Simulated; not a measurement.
# B₁₁ (charge −1): single-point calculation

The run: single-point calculation of B₁₁, charge −1, multiplicity 3. Method and program: UKS SPW92 (LDA)/def2-TZVP.

The geometry comes from this level: r2SCAN-D4/def2-SVP.

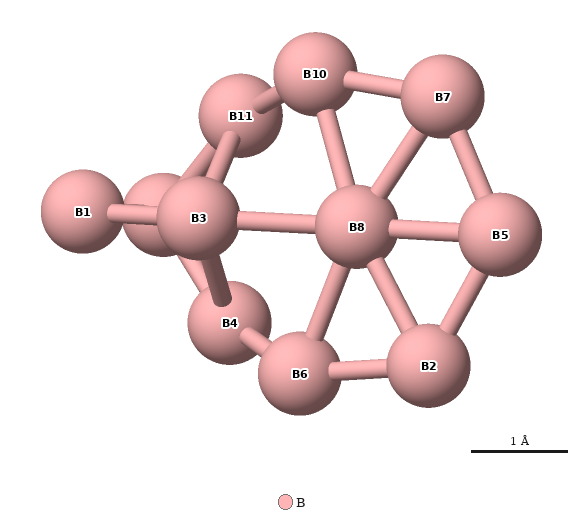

Fig. 1: The input geometry (ball-and-stick view, seen at a tilt; atoms are numbered from 1 in the order of the input). Bond lengths as drawn: B–B 1.59 to 1.89 Å.

**Input file**
```yaml
crystal:
  periodic: [false, false, false]
  atoms:
    - {symbol: B, position_ang: [1.271006, -1.945033, 0.258705]}
    - {symbol: B, position_ang: [-0.152269, 1.776598, -1.460550]}
    - {symbol: B, position_ang: [0.999387, -0.354560, 0.207553]}
    - {symbol: B, position_ang: [0.011688, -1.291912, -1.106039]}
    - {symbol: B, position_ang: [-0.746977, 2.459251, -0.147620]}
    - {symbol: B, position_ang: [0.344799, 0.231985, -1.523027]}
    - {symbol: B, position_ang: [-0.726651, 1.766570, 1.289251]}
    - {symbol: B, position_ang: [-0.076551, 0.917633, -0.012918]}
    - {symbol: B, position_ang: [-0.199544, -2.482835, -0.049276]}
    - {symbol: B, position_ang: [-0.291388, 0.220918, 1.535163]}
    - {symbol: B, position_ang: [-0.433490, -1.298606, 1.008748]}
basis:
  gaussian: {orbitals: def2-TZVP, initial_orbitals: start.molden}
total_charge: -1
magnetization: {spin_polarized: true, initial_magnetization: 2}
hamiltonian: {xc: lda}
scf: {omitted_lower_state_checks: [starts]}
output: {orbitals: {seedname: orbitals}}
```

Launched with:
```bash
dft run in.yaml --threads 4 --pin off --events-out ev --progress --plain --max-ram 6963MiB
```

**Log**
```
Functional definition: SPW92
  name "SPW92"
  cite "Dirac, Proc. Camb. Phil. Soc. 26, 376 (1930) doi:10.1017/S0305004100016108"
  cite "Slater, Phys. Rev. 81, 385 (1951) doi:10.1103/PhysRev.81.385"
  cite "Perdew & Wang, Phys. Rev. B 45, 13244 (1992) doi:10.1103/PhysRevB.45.13244"
  exchange = slater_x
  correlation = pw_c
these checks for a lower state are left out or cut short: starts
1859 factors; their error is unknown
mean field evaluation 1: about -7352.2063 eV, gradient 3.0e1 eV
mean field evaluation 2: about -7352.9741 eV, gradient 9.2e-1 eV
mean field evaluation 4: about -7352.9816 eV, gradient 3.0e-1 eV
mean field evaluation 8: about -7352.9821 eV, gradient 1.4e-4 eV
mean field -7352.98205587 eV, -270.2171065230 hartree, gradient 4.1e-6 eV, S^2 2.015797; 0 other end points of the search recorded, 0 dependent functions left out
reference -7352.98209574 eV, -270.2171079881 hartree; 29, 27 occupied and 312, 314 virtual orbitals, 1859 factors
Total energy: -7352.98209574 eV, -270.2171079881 hartree
Checks for a lower state left out: starts
```

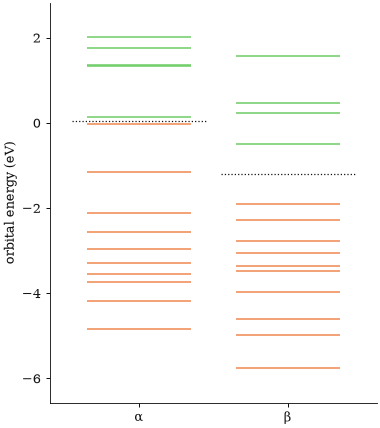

Fig. 2: Orbital energies near the frontier for α and β spins; the dotted line parts filled from empty levels, and levels within 0.02 eV of each other stand side by side. α: highest filled −0.03 eV, lowest empty 0.14 eV, 0.17 eV apart; β: highest filled −1.91 eV, lowest empty −0.51 eV, 1.40 eV apart.

**Summary**

```json
{"quantity": "outcome", "value": "converged"}
{"quantity": "total energy", "value": "−7352.9821 eV"}
{"quantity": "⟨S²⟩", "value": "2.016"}
{"quantity": "SCF solution under orbital rotations", "value": "stable"}
{"quantity": "HOMO (either spin)", "value": "−0.03 eV"}
{"quantity": "LUMO (either spin)", "value": "−0.51 eV"}
{"quantity": "hardware", "value": "4 threads of Arm Neoverse V1, 23 GiB of memory available, shared host"}
{"quantity": "wall time", "value": "8.5 s (CPU time 26 s)"}
{"quantity": "peak memory", "value": "0.77 GiB"}
```
